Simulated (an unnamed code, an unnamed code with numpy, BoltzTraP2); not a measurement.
# Carriers in GaN, part 2 of 2

Wanted: the gap, valleys, effective masses and constant-relaxation-time transport of GaN.

unnamed code; DFT PBEsol, scalar-relativistic, plane waves, PAW.

So far, gap on the ground-state mesh (eV): step 2 (a first look on a coarse mesh) 1.91; step 3 (relaxing the atoms, k-mesh 12×12×6, smearing width 0.02 eV) 1.92; step 5 (k-mesh 12×12×6, smearing width 0.01 eV, other band count) 1.92.

The database entry behind the starting cell differs from later determinations by our own check (about 0.3 % short, ideal inner coordinate), so it need not match the best structure at ambient conditions.

## Step 6: Transport from the interpolated bands

The bands are interpolated by star functions and summed on a fine mesh. With rigid bands and one relaxation time τ, the Seebeck coefficient is free of τ and the conductivities scale with it.

This step: DFT PBEsol, scalar-relativistic, plane waves, PAW (unnamed code with numpy post-processing).

Numbers from this step:

```yaml
hole_density_of_states_mass_at_300_k: 2.56 m_e, all valleys
electron_density_of_states_mass_at_300_k: 0.172 m_e, all valleys; rough where light
gap_used: 1.921 eV
```

Rigid bands, constant relaxation time; rows that the mesh does not resolve are left out; y agrees with x. Transport, by row, the first 40 of 45 rows:

```tsv
T (K)	doping (cm^-3, + holes)	mu - E_VBM (eV)	S x (uV/K)	S z (uV/K)	sigma/tau x (1/(Ω m s))	sigma/tau z (1/(Ω m s))	kappa_e/tau x (W/(m K s))	kappa_e/tau z (W/(m K s))	S² sigma/tau x (W/(m K² s))	S² sigma/tau z (W/(m K² s))	R_H, B along z (cm³/C)	Lorenz number (1e-8 V²/K²)	conductivity mass (m_e)	minority/majority carriers	mean S with tau ~ 1/DOS (uV/K)
300	-1.00e21	3.129	-8.5	-9.5	5.98e19	6.68e19	4.39e14	4.88e14	4.34e9	6.07e9	-0.00625	2.44	0.453	2.80e-54	0.5
300	-3.00e20	2.601	-15.5	-15.8	2.59e19	2.88e19	1.89e14	2.10e14	6.20e9	7.18e9	-0.0208	2.43	0.315	6.90e-45	-4.1
300	-1.00e20	2.297	-28.2	-28.3	1.10e19	1.22e19	7.91e13	8.77e13	8.75e9	9.82e9	-0.0625	2.4	0.247	2.60e-39	-9.9
300	-3.00e19	2.104	-57.1	-56.9	3.88e18	4.32e18	2.69e13	2.99e13	1.26e10	1.40e10	-0.208	2.31	0.21	1.50e-35	-32.8
300	-1.00e19	2.009	-105.7	-106	1.40e18	1.56e18	9.01e12	9.97e12	1.57e10	1.76e10	-0.625	2.13	0.193	1.90e-33	-71.3
300	-1.00e18	1.911	-270.8	-271.4	1.49e17	1.65e17	8.42e11	9.34e11	1.10e10	1.22e10	-6.24	1.88	0.182	8.20e-31	-223.3
300	-1.00e17	1.847	-465.1	-465.8	1.50e16	1.66e16	8.31e10	9.19e10	3.25e9	3.60e9	-62.4	1.84	0.181	9.60e-29	-415.5
300	1.00e17	0.1793	816.8	832.1	1.89e15	1.62e15	1.11e10	1.00e10	1.26e9	1.12e9	91.3	1.99	1.57	9.80e-29	766.8
300	1.00e18	0.1197	618.4	633.7	1.89e16	1.62e16	1.11e11	1.00e11	7.22e9	6.53e9	9.13	1.99	1.57	9.80e-31	568.6
300	3.00e18	0.0911	524	539.2	5.66e16	4.88e16	3.33e11	3.01e11	1.55e10	1.42e10	3.04	1.99	1.57	1.10e-31	474.2
300	1.00e19	0.0594	420.9	436	1.89e17	1.63e17	1.11e12	1.01e12	3.34e10	3.10e10	0.914	1.99	1.57	9.50e-33	371.6
300	3.00e19	0.0293	328.2	342.9	5.65e17	4.92e17	3.36e12	3.04e12	6.08e10	5.79e10	0.305	2	1.56	9.90e-34	280.1
300	1.00e20	-0.0077	230.8	244.2	1.88e18	1.67e18	1.14e13	1.04e13	9.99e10	9.98e10	0.0926	2.03	1.56	7.10e-35	186.7
300	3.00e20	-0.0517	151.4	161	5.60e18	5.25e18	3.51e13	3.30e13	1.28e11	1.36e11	0.0316	2.09	1.54	4.30e-36	116.2
300	1.00e21	-0.1313	81.1	85.3	1.89e19	1.90e19	1.26e14	1.26e14	1.24e11	1.38e11	0.00964	2.22	1.49	5.90e-38	59.5
600	-3.00e20	2.596	-31.3	-31.1	2.57e19	2.86e19	3.69e14	4.11e14	2.52e10	2.76e10	-0.0209	2.4	0.317	1.60e-22	-7.5
600	-1.00e20	2.289	-55.9	-56.2	1.08e19	1.20e19	1.49e14	1.66e14	3.39e10	3.80e10	-0.0628	2.3	0.251	1.80e-19	-22.5
600	-3.00e19	2.09	-107.5	-107.5	3.77e18	4.19e18	4.77e13	5.30e13	4.36e10	4.83e10	-0.209	2.11	0.216	2.80e-17	-67
600	-1.00e19	1.982	-177.9	-178	1.34e18	1.49e18	1.57e13	1.75e13	4.24e10	4.71e10	-0.628	1.96	0.203	6.90e-16	-131.3
600	-3.00e18	1.899	-271	-271.2	4.13e17	4.59e17	4.65e12	5.16e12	3.03e10	3.38e10	-2.09	1.88	0.197	1.10e-14	-220.5
600	-1.00e18	1.837	-362.3	-362.6	1.39e17	1.54e17	1.54e12	1.71e12	1.82e10	2.03e10	-6.27	1.85	0.196	1.10e-13	-310.4
600	-1.00e17	1.715	-559.2	-559.5	1.40e16	1.55e16	1.54e11	1.70e11	4.37e9	4.85e9	-62.7	1.83	0.195	1.20e-11	-506.6
600	1.00e17	0.4147	912.9	923.1	1.88e15	1.80e15	2.15e10	2.08e10	1.57e9	1.54e9	94.4	1.91	1.52	1.20e-11	866.8
600	1.00e18	0.2956	714.5	724.7	1.88e16	1.80e16	2.15e11	2.08e11	9.62e9	9.46e9	9.44	1.91	1.52	1.20e-13	668.4
600	3.00e18	0.2387	619.9	630.1	5.65e16	5.41e16	6.47e11	6.23e11	2.17e10	2.15e10	3.15	1.91	1.52	1.30e-14	573.8
600	1.00e19	0.1761	516.3	526.5	1.88e17	1.80e17	2.16e12	2.08e12	5.02e10	5.00e10	0.944	1.91	1.52	1.20e-15	470.5
600	3.00e19	0.1181	422.2	432.2	5.65e17	5.42e17	6.48e12	6.26e12	1.01e11	1.01e11	0.315	1.91	1.52	1.30e-16	376.8
600	1.00e20	0.0519	320.4	329.7	1.88e18	1.82e18	2.17e13	2.11e13	1.93e11	1.98e11	0.0947	1.93	1.51	1.10e-17	276.6
600	3.00e20	-0.0161	230.8	238.6	5.66e18	5.56e18	6.64e13	6.51e13	3.01e11	3.16e11	0.0317	1.95	1.5	9.70e-19	190.7
600	1.00e21	-0.1154	141.6	146	1.90e19	1.93e19	2.34e14	2.35e14	3.80e11	4.11e11	0.00952	2.05	1.48	4.30e-20	109.2
900	-3.00e20	2.586	-47	-46.8	2.54e19	2.82e19	5.35e14	5.95e14	5.61e10	6.19e10	-0.021	2.34	0.321	6.30e-15	-11.7
900	-1.00e20	2.275	-82.7	-82.9	1.06e19	1.17e19	2.09e14	2.32e14	7.22e10	8.06e10	-0.0632	2.2	0.257	1.00e-12	-38
900	-3.00e19	2.065	-148.6	-148.6	3.61e18	4.01e18	6.51e13	7.24e13	7.97e10	8.87e10	-0.211	2	0.226	5.20e-11	-98.6
900	-1.00e19	1.939	-228	-228.1	1.27e18	1.41e18	2.16e13	2.40e13	6.59e10	7.33e10	-0.632	1.9	0.214	7.90e-10	-174.7
900	-3.00e18	1.83	-325.6	-325.7	3.88e17	4.31e17	6.46e12	7.17e12	4.12e10	4.58e10	-2.11	1.85	0.21	1.10e-8	-270.5
900	-1.00e18	1.74	-418.4	-418.6	1.30e17	1.45e17	2.15e12	2.39e12	2.28e10	2.53e10	-6.32	1.83	0.209	1.00e-7	-362.6
900	-1.00e17	1.559	-616	-616.1	1.31e16	1.45e16	2.15e11	2.38e11	4.96e9	5.51e9	-63.2	1.83	0.208	1.10e-5	-559.9
900	1.00e17	0.6711	966.4	973.2	1.89e15	1.88e15	3.28e10	3.25e10	1.77e9	1.78e9	94.2	1.92	1.49	1.10e-5	911.3
900	1.00e18	0.4925	768.1	775	1.89e16	1.88e16	3.20e11	3.16e11	1.12e10	1.13e10	9.42	1.87	1.49	1.10e-7	722.9
900	3.00e18	0.4072	673.5	680.3	5.68e16	5.65e16	9.59e11	9.49e11	2.57e10	2.61e10	3.14	1.87	1.49	1.20e-8	628.3
```

Mean of the diagonal. Seebeck coefficient against p-type doping:

```tsv
p-type doping (cm^-3)	300 K (μV/K)	600 K (μV/K)	900 K (μV/K)
1.0e17	822	916	969
1.0e18	624	718	770
3.0e18	529	623	676
1.0e19	426	520	572
3.0e19	333	426	478
1.0e20	235	324	375
3.0e20	155	233	282
1.0e21	82.5	143	186
```

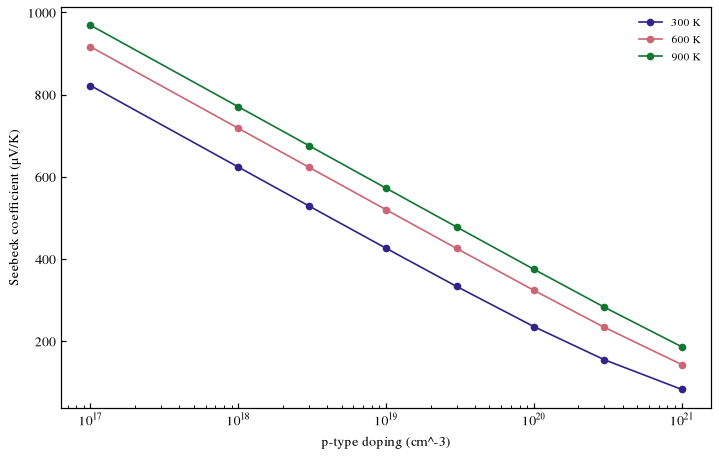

Seebeck coefficient against p-type doping.

Table of density of states by energy, zero at the valence-band maximum; read off at these points:

```tsv
energy (eV)	density of states (states/eV/cell)
-1.500	4.07
-1.460	4.12
-1.250	2.81
-1.000	2.15
-0.750	1.51
-0.500	1.05
-0.250	0.71
0.000	0.043
0.250	0
0.500	0
0.750	0
1.000	0
1.250	0
1.500	0
1.750	0
2.000	0.009
2.250	0.0210
2.500	0.026
2.750	0.0495
3.000	0.069
3.250	0.0975
```

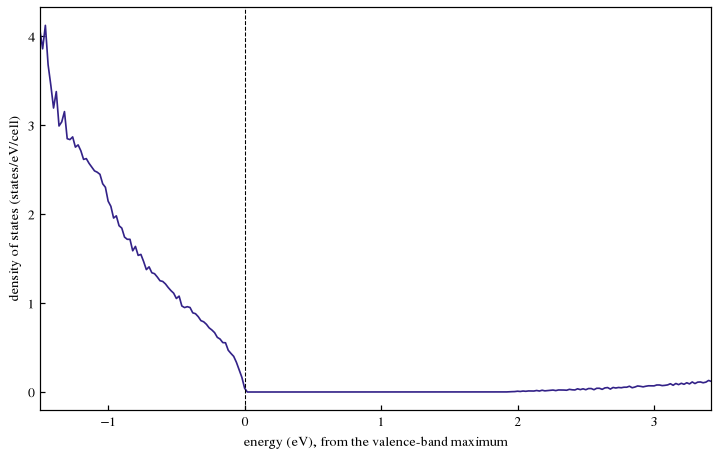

Density of states against energy.

Settings: bands on 24×24×12 points, 2657 star functions (5 a point), sums on 135×135×72; no shift of the gap.

The thermal density-of-states mass of electrons, 0.17 mₑ, agrees with 0.17 mₑ from the curvature and the valley count.

## Step 7: BoltzTraP2

A public code on the same bands checks the own sums.

This step: DFT PBEsol, scalar-relativistic, plane waves, PAW; rigid bands, constant relaxation time (BoltzTraP2 26.3.1).

On the command line:

```bash
> btp2 -vv -n 4 interpolate -m 3 -e -0.11 -E 0.11 boltztrap.boltztrap
> btp2 -vv -n 4 integrate interpolation.bt2 300:801:250
```

Run time: 5 s. Hardware: 4 threads of Arm Neoverse V2, shared host; peak memory 0.48 GiB.

Resolved: 1.6 or more steps of the interpolation mesh to the thermal or Fermi wavevector, and some 400 points in the thermal shell; interpolated between the rows of .condtens and .halltens to the stated doping; y agrees with x. Transport, by row:

```tsv
T (K)	doping (cm^-3, + holes)	mu - E_VBM (eV)	S x (uV/K)	S z (uV/K)	sigma/tau x (1/(Ω m s))	sigma/tau z (1/(Ω m s))	kappa_e/tau x (W/(m K s))	kappa_e/tau z (W/(m K s))	R_H xyz, B along z (cm³/C)	resolved by the mesh
300	-1.00e21	3.129	-9.7	0.5	6.48e19	6.60e19	4.06e14	4.91e14	-0.0057	no
300	-3.00e20	2.6	-9.3	-16.8	2.63e19	3.02e19	1.88e14	2.05e14	-0.0205	no
300	-1.00e20	2.302	-53.7	-54.8	1.01e19	1.35e19	8.84e13	7.73e13	-0.0675	no
300	-3.00e19	2.104	-36.1	-66.8	3.76e18	4.85e18	2.72e13	2.28e13	-0.217	no
300	-1.00e19	2.006	-110.3	-68.9	1.32e18	1.53e18	9.06e12	1.14e13	-0.667	no
300	-1.00e18	1.91	-278.5	-287.2	1.46e17	1.75e17	7.03e11	6.11e11	-6.35	no
300	1.00e18	0.1203	617.4	637	1.90e16	1.60e16	1.10e11	9.56e10	9.09	yes
300	1.00e19	0.0599	419.9	439.1	1.90e17	1.61e17	1.11e12	9.64e11	0.911	yes
300	3.00e19	0.0298	327	345.5	5.70e17	4.88e17	3.35e12	2.92e12	0.305	yes
300	1.00e20	-0.0073	229.1	245.6	1.89e18	1.68e18	1.14e13	1.00e13	0.0928	yes
300	3.00e20	-0.0514	150	159.6	5.61e18	5.32e18	3.57e13	3.21e13	0.0316	yes
300	1.00e21	-0.1312	81.7	84.3	1.89e19	1.84e19	1.26e14	1.31e14	0.00959	yes
550	-1.00e21	3.126	-18.3	-16.6	6.06e19	6.64e19	7.76e14	9.02e14	-0.00615	yes
550	-3.00e20	2.596	-25.5	-24.4	2.59e19	2.92e19	3.39e14	3.74e14	-0.0208	no
550	-1.00e20	2.293	-55.6	-56.7	1.09e19	1.23e19	1.40e14	1.45e14	-0.0623	no
550	-3.00e19	2.094	-97.9	-99.6	3.70e18	4.26e18	4.60e13	4.68e13	-0.215	no
550	-1.00e19	1.987	-166.9	-162.2	1.33e18	1.48e18	1.44e13	1.75e13	-0.639	no
550	-1.00e18	1.849	-351.4	-345.1	1.38e17	1.60e17	1.36e12	1.55e12	-6.42	no
550	1.00e18	0.2649	701.6	713.4	1.89e16	1.78e16	1.98e11	1.88e11	9.38	yes
550	1.00e19	0.1553	503.6	515.3	1.89e17	1.78e17	1.99e12	1.89e12	0.938	yes
550	3.00e19	0.102	409.7	421	5.67e17	5.35e17	5.99e12	5.70e12	0.313	yes
550	1.00e20	0.0407	308.2	318.6	1.89e18	1.80e18	2.01e13	1.93e13	0.0941	yes
550	3.00e20	-0.023	219.7	227.7	5.66e18	5.51e18	6.15e13	6.02e13	0.0315	yes
550	1.00e21	-0.1188	132.6	138.6	1.90e19	1.91e19	2.17e14	2.19e14	0.00952	yes
800	-1.00e21	3.12	-24.3	-24.3	5.96e19	6.64e19	1.14e15	1.29e15	-0.00626	yes
800	-3.00e20	2.59	-41	-39.8	2.56e19	2.86e19	4.81e14	5.33e14	-0.0209	yes
800	-1.00e20	2.282	-74.8	-75.4	1.07e19	1.19e19	1.89e14	2.08e14	-0.0625	no
800	-3.00e19	2.075	-136.2	-135	3.62e18	4.06e18	6.03e13	6.62e13	-0.213	no
800	-1.00e19	1.954	-212.2	-210.1	1.28e18	1.43e18	1.98e13	2.26e13	-0.64	no
800	-1.00e18	1.773	-401.7	-397.5	1.31e17	1.49e17	1.93e12	2.22e12	-6.42	no
800	1.00e18	0.4255	751.9	760.3	1.89e16	1.86e16	2.84e11	2.78e11	9.42	yes
800	1.00e19	0.2663	553.8	562.1	1.89e17	1.86e17	2.86e12	2.80e12	0.942	yes
800	3.00e19	0.1896	459.5	467.7	5.68e17	5.58e17	8.59e12	8.43e12	0.314	yes
800	1.00e20	0.1031	356.9	364.7	1.89e18	1.87e18	2.88e13	2.83e13	0.0943	yes
800	3.00e20	0.0178	265.5	272.3	5.68e18	5.67e18	8.75e13	8.68e13	0.0315	yes
800	1.00e21	-0.0979	171.8	176.4	1.90e19	1.94e19	3.04e14	3.05e14	0.00944	yes
```

Where its mesh resolves the carriers it lies within 2 µV/K of the own sums, in the mean over directions.

## Step 8: Transport again, with the gap or the interpolation changed

A gap that is too small overstates the minority carriers when hot, so the conduction bands are shifted up rigidly.

This step: DFT PBEsol, scalar-relativistic, plane waves, PAW (unnamed code with numpy post-processing).

Numbers from this step:

```
gap used : 3.4 eV
```

Mean of the diagonal. Seebeck coefficient against n-type doping:

```tsv
n-type doping (cm^-3)	300 K (μV/K)	600 K (μV/K)	900 K (μV/K)
1.0e17	-465	-559	-616
1.0e18	-271	-362	-418
3.0e18	-	-271	-326
1.0e19	-106	-178	-228
3.0e19	-57	-108	-149
1.0e20	-28.3	-56	-82.7
3.0e20	-15.6	-31.3	-46.9
1.0e21	-8.9	-	-
```

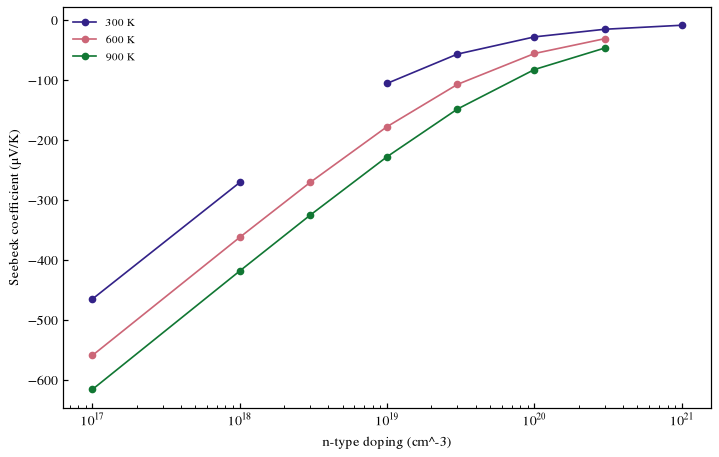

Seebeck coefficient against n-type doping.

Mean of the diagonal. The Seebeck coefficient by p-type doping:

```tsv
p-type doping (cm^-3)	300 K (μV/K)	600 K (μV/K)	900 K (μV/K)
1.0e17	822	916	969
1.0e18	624	718	770
3.0e18	529	623	676
1.0e19	426	520	572
3.0e19	333	426	478
1.0e20	235	324	375
3.0e20	155	233	282
1.0e21	82.5	143	186
```

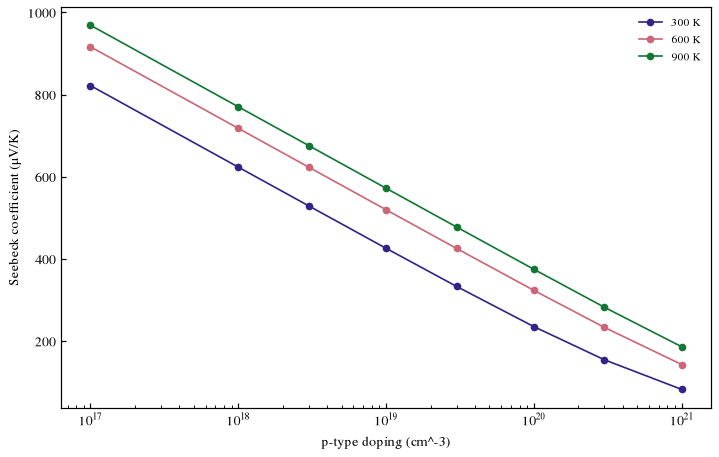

Seebeck coefficient, plotted against p-type doping.

Settings: bands on 24×24×12 points, 2657 star functions (5 a point), sums on 135×135×72; conduction bands shifted by 1.48 eV, to a gap of 3.40 eV (a typed value near the measured gaps).

For p-type 1e18 cm⁻³ at 900 K the Seebeck coefficient goes from 770 to 770 µV/K.

## Step 9: Outcome

```json
{"gap": "1.921 eV, direct", "valence-band maximum": "Γ", "conduction-band minimum": "Γ", "electron masses (mₑ)": "0.159, 0.175, 0.175", "hole masses along [100], from the top branch down (mₑ)": "2.06, 0.171", "hole masses along [001], from the top branch down (mₑ)": "1.98, 1.98, 0.0997", "Seebeck coefficient at 300 K, n-type 1e19 cm⁻³ (x, y, z)": "-106, -106, -106 µV/K", "Seebeck coefficient at 300 K, p-type 1e19 cm⁻³ (x, y, z)": "421, 421, 436 µV/K"}
```

What this shows: GaN has a direct gap of 1.92 eV at this level, from Γ to Γ, with conductivity masses of 0.17 mₑ (from the curvature) for electrons and 1.6 mₑ (thermal average) for holes. The conduction valley is nearly isotropic. The valence top is 2-fold degenerate, so holes have several branches whose masses depend on direction. At 1e20 cm⁻³ and 300 K the power factor over τ is larger for holes, by a factor of 11; equal relaxation times are assumed, which favours heavy bands. BoltzTraP2 and the finer own interpolation differ by 0 µV/K in the median over 6 shared points, 1 at most. Between 1e17 and 1e18 cm⁻³ the Seebeck coefficient of holes falls by 198 µV/K, the (k/e) ln 10 = 198 µV/K a decade of a non-degenerate gas. Semilocal functionals usually give gaps that are too small, and light masses that are too light along with them. Spin–orbit coupling is left out, which can shift and split bands of the heavier elements. The cell is held at the given size, where this functional leaves a pressure of 1.0 GPa; gaps, masses and elastic constants belong to that cell. Heavy hole masses rest on level differences of a few meV, which the changing plane-wave count disturbs at this cutoff; they can be off by a quarter.

Computed beside measured:

| quantity | measured | PBEsol |
| --- | --- | --- |
| band gap (direct gap) (eV) | 3.4 | 1.92 (-1.48 eV) |
| effective mass (band mass at the minimum) (m_e) | 0.2 | 0.17 (-15.0 %) |

Measured values from arxiv:cond-mat/0412304 (2004) and arxiv:cond-mat/0501724 (2005).

Verdict: The band gap is off by -1.48 eV: a clear miss. Local and semilocal functionals usually give gaps below the measured ones. An optical gap can lie under the band gap by the exciton's binding. Zero-point and thermal motion shift the measured gap. The effective mass is off by -15.0 %: fair agreement.

[Launcher and loader lines and one remark on files are left out of these logs.]

[Logs are printed without paths, hosts, clocks, repeated set-up lines and the standing remarks that a program may print on its own settings, such as how far it seeks lower states.]

[Hosts, paths, dates, database ids (printed as entryN), source tags and the programs' standing remarks are cut or masked in the printed files.]
